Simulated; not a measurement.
**LiFePO4: checking a spin model with pencil and paper**

Task: from a short table of exchange couplings for LiFePO4, derive the molecular field and what follows from it.

Method: PBEsol with U = 4.5 eV on Fe d; plane-wave spin-polarised DFT, collinear, default PAW files, exchange couplings from one run's states.

The experiments to compare with:

“Spin-waves in antiferromagnetic single crystal LiFePO4” (2005, arxiv:cond-mat/0508480) reports for LiFePO4, olivine, by neutron diffraction order parameter of (010) and (210) (flux-grown single crystal): ordering temperature (Neel temperature) 50 ± 0.5 K [from power-law fit of the order parameter; some critical scattering above the transition].

In doubt: warnings of the run leave room for a lower electronic state (in some of the runs), so energies may not be the lowest and differences between runs may mislead; couplings from runs with rigid moments are approximate, which bears on exchange couplings and what follows from them.

## Step 1: The starting structure

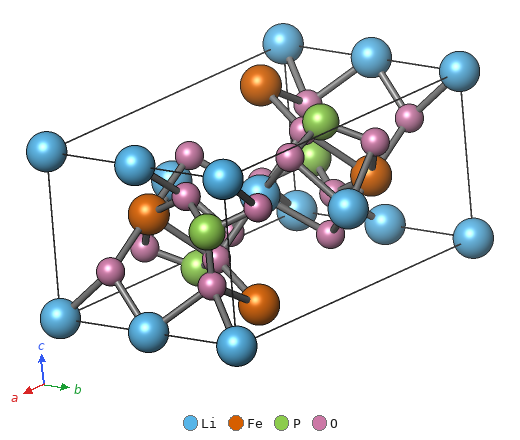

The starting structure, seen slightly off an axis (lithium blue, iron orange, phosphorus green, oxygen pink). Bonds to atoms that aren't drawn are left out. Some periodic images of atoms are drawn too.

## Step 2: The couplings

The input, input.yaml:

```yaml
crystal:
  lattice:
    - [10.3244, 0.0, 0.0]
    - [0.0, 6.0064, 0.0]
    - [0.0, 0.0, 4.6901]
  atoms:
    - { symbol: Li, position: [0.0, 0.0, 0.0] }
    - { symbol: Li, position: [0.5, 0.0, 0.5] }
    - { symbol: Li, position: [0.5, 0.5, 0.5] }
    - { symbol: Li, position: [0.0, 0.5, 0.0] }
    - { symbol: Fe, position: [0.282211, 0.25, 0.97472], spin: 3.4 }
    - { symbol: Fe, position: [0.217789, 0.75, 0.47472], spin: -3.4 }
    - { symbol: Fe, position: [0.782211, 0.25, 0.52528], spin: 3.4 }
    - { symbol: Fe, position: [0.717789, 0.75, 0.02528], spin: -3.4 }
    - { symbol: P, position: [0.094859, 0.25, 0.41827] }
    - { symbol: P, position: [0.405141, 0.75, 0.91827] }
    - { symbol: P, position: [0.594859, 0.25, 0.08173] }
    - { symbol: P, position: [0.905141, 0.75, 0.58173] }
    - { symbol: O, position: [0.09697, 0.25, 0.7426] }
    - { symbol: O, position: [0.40303, 0.75, 0.2426] }
    - { symbol: O, position: [0.59697, 0.25, 0.7574] }
    - { symbol: O, position: [0.90303, 0.75, 0.2574] }
    - { symbol: O, position: [0.4572, 0.25, 0.20584] }
    - { symbol: O, position: [0.0428, 0.75, 0.70584] }
    - { symbol: O, position: [0.9572, 0.25, 0.29416] }
    - { symbol: O, position: [0.5428, 0.75, 0.79416] }
    - { symbol: O, position: [0.16557, 0.04656, 0.28492] }
    - { symbol: O, position: [0.33443, 0.95344, 0.78492] }
    - { symbol: O, position: [0.66557, 0.45344, 0.21508] }
    - { symbol: O, position: [0.83443, 0.54656, 0.71508] }
    - { symbol: O, position: [0.83443, 0.95344, 0.71508] }
    - { symbol: O, position: [0.66557, 0.04656, 0.21508] }
    - { symbol: O, position: [0.33443, 0.54656, 0.78492] }
    - { symbol: O, position: [0.16557, 0.45344, 0.28492] }
magnetization:
  spin_polarized: true
kpoints:
  mp_grid: { grid: [4, 6, 8] }
  band_path:
    path:
      - [0.0, 0.0, 0.0]
      - [0.5, 0.0, 0.0]
      - [0.5, 0.5, 0.0]
      - [0.0, 0.0, 0.0]
      - [0.0, 0.0, 0.5]
      - [0.5, 0.5, 0.5]
      - [0.0, 0.5, 0.0]
    npoints: 11
hamiltonian:
  xc: pbesol
  hubbard:
    sites: [{ species: Fe, l: d, u_eff: 4.5, starting_ns: occupation_matrices }]
scf:
  occupations: { method: fermi_dirac, width: 0.1 }
  lower_state_search: "off"
output:
  write_bands: true
  eigenstates:
    nscf_kmesh: { grid: [4, 6, 8] }
    top_band: c192
    exchange_couplings: { magnetic: [{ species: Fe }] }
checkpoint:
  read: ground.run
```

The run is started by

```
dft run input.yaml --threads 32 --pin off --max-ram 143360MiB --backend cuda --events-out ev --progress --plain --runs-dir out
```

Numbers of over 12 decimals in the logs are rounded to 6 here.

The log of the run:

```text
Warning: checkpoint.read: this deck types DFT+U occupations (hamiltonian.hubbard.sites[].starting_ns) that are not shown to be those of the saved run. The run lays them and its moments on the saved charge alone, without the saved matrices and orbitals. Where it can, it adopts starting moments for atoms that the deck gives none. It can end on another state than the saved one. A deck that types no starting_ns takes the saved state as far as its other differences allow
[...]
k-point 59 ↓: bands = ["-81.0069", "-81.0069", "-76.7825", "-76.7825", "-48.2004", "-48.2004", "-46.9335", "-46.9335", "-46.4163", "-46.4163", "-43.4248", "-43.4248", "-42.9856", "-42.9856", "-42.7487", "-42.7487", "-36.2685", "-36.2685", "-36.2685", "-36.2685", "-14.3681", "-14.3681", "-14.3566", "-14.3566", "-12.0364", "-12.0364", "-12.0209", "-12.0209", "-11.8215", "-11.8215", "-11.7886", "-11.7886", "-11.6913", [...]
Occupation matrices written to <dir>
[key lines of the parts left out:]
SCF converged after 14 iterations
```

Run time: 87 s. Hardware: 1 × NVIDIA GB200 with 32 threads of Arm Neoverse V2, shared host; peak memory 11 GiB.

This run about the antiferromagnetic state, at constrained moments, gave the couplings below. The convention is E = −Σ J_ij e_i·e_j over ordered pairs of unit vectors, so every pair counts twice and J > 0 favours parallel moments. The Fe atoms that carry the moments see the same couplings, so one of them stands for all; s is +1 for neighbours whose moment is parallel in this state and −1 for opposed ones.

```tsv
distance (Å)	neighbours z	s	J (meV)
3.87	4	-1	-1.59
4.69	2	+1	-0.0523
5.41	2	-1	-0.678
5.58	2	+1	-0.0188
5.77	2	+1	-0.0633
6.01	2	+1	-0.369
```

Shells beyond 6.01 Å are left out: from this cut on the running sum stays, over the next shells, within 2.5 % of the sum out to 10.3 Å, so closeness to the program's value is partly built in; the exercise shows the formula.

## Step 3: The molecular field

In mean field each spin sees h = 2 J₀ m along its own direction, with J₀ = Σ z s J (the 2 comes from counting each pair twice). For classical unit spins m = coth x − 1/x with x = h/k_BT, which is x/3 for small x, so order sets in at k_BT = 2 J₀/3.

| distance (Å) | z × s × J | term (meV) | running J₀ (meV) | 2 J₀/3k_B (K) |
| --- | --- | --- | --- | --- |
| 3.87 | 4 × (-1) × (-1.59) | 6.36 | 6.36 | 49.2 |
| 4.69 | 2 × (+1) × (-0.0523) | -0.105 | 6.26 | 48.4 |
| 5.41 | 2 × (-1) × (-0.678) | 1.36 | 7.61 | 58.9 |
| 5.58 | 2 × (+1) × (-0.0188) | -0.0376 | 7.57 | 58.6 |
| 5.77 | 2 × (+1) × (-0.0633) | -0.127 | 7.45 | 57.6 |
| 6.01 | 2 × (+1) × (-0.369) | -0.738 | 6.71 | 51.9 |

With k_B = 0.08617 meV/K: T = 2 × 6.709 / (3 × 0.08617) = 51.9 K. The program, summing all shells, gives 52.0 K.

## Step 4: Energies of other orders

The energy of a collinear order is −Σ z s J a spin, with the signs s of that order. Summed by program over every pair out to 10.3 Å, against the free energies of self-consistent runs at a smearing of 0.1 eV (meV a magnetic atom, above «antiferro +−+−»; q in fractions of the reciprocal vectors of the smallest cell):

| typed order | from the couplings | self-consistent | largest moment (μB) |
| --- | --- | --- | --- |
| antiferro +−−+ | 2.41 | 2.37 | 3.42 |
| ferri +++− | 7.55 | 6.95 | 3.43 |
| antiferro ++−− | 12.4 | 11.1 | 3.43 |
| ferro ++++ | 15.5 | 14.3 | 3.43 |

## Step 5: Outcome

| Quantity | Value |
| --- | --- |
| J₀ from the table | 6.71 meV |
| mean-field temperature by hand | 51.9 K |
| mean-field temperature of the program | 52.0 K |

**Reading.** The table gives J₀ = 6.71 meV and a mean-field temperature of 51.9 K, 0.11 % from the program's value. Summed by distance, the neighbours at 3.87 Å support the order most, with 6.36 meV. The negative terms, 4 of 6, work against the order and lower J₀ by 1.01 meV together. The couplings miss the energies of the other orders by up to 11 %; leaving out the last 1 Å of pairs moves the sums by under 0.01 meV. Fluctuations lower the estimate: 30.8 K by Tyablikov, against 52.0 K in mean field. Possible causes of the miss against experiment: the U used is a customary value (see the range over U); classical spins order lower than quantum ones.

Caveats: The temperatures are classical; the common factor (S+1)/S = 1.5 would raise each of them, so which level comes nearest to experiment can rest on a cancellation. In sibling runs with other settings (the kind of rotation, the Hubbard U, the functional and Hund's J; 7 of 7 at rigid moments) the mean-field temperature, where this order stays the lowest by its couplings, runs from 39.5 to 80.5 K. This exercise is set only for crystals whose listed pairs give the program's mean-field value within 4 %, so that agreement is no test of the method. Temperatures are for classical spins of fixed length. The cell is a database entry; whether it is the phase that this substance takes at low temperature was not checked, so the results belong to this structure alone. The program's own search for lower states was off in the run that this rests on.

Comparison with the measured values:

```
                quantity  measured  mean field, by hand     Tyablikov
ordering temperature (K)        50          52 (+3.8 %)  31 (-38.5 %)
```

Measured values from arxiv:cond-mat/0508480 (2005).

**Verdict.** For the ordering temperature, of the levels listed nearest comes mean field, by hand (+3.8 %) and farthest Tyablikov (-38.5 %). No cell relaxation is part of this session.

[Logs and program files are shortened in this print: banners, set-up blocks, solver, clock and traceback lines can be left out without a mark of their own.]

[Logs are printed without paths, hosts, clocks, repeated set-up lines and the standing remarks that a program may print on its own settings, such as how far it seeks lower states.]

[Hosts, paths, dates, database ids (printed as entryN), source tags and the programs' standing remarks are cut or masked in the printed files.]

[Where a cell is said to come from a database of computed structures, the database is the Materials Project.]
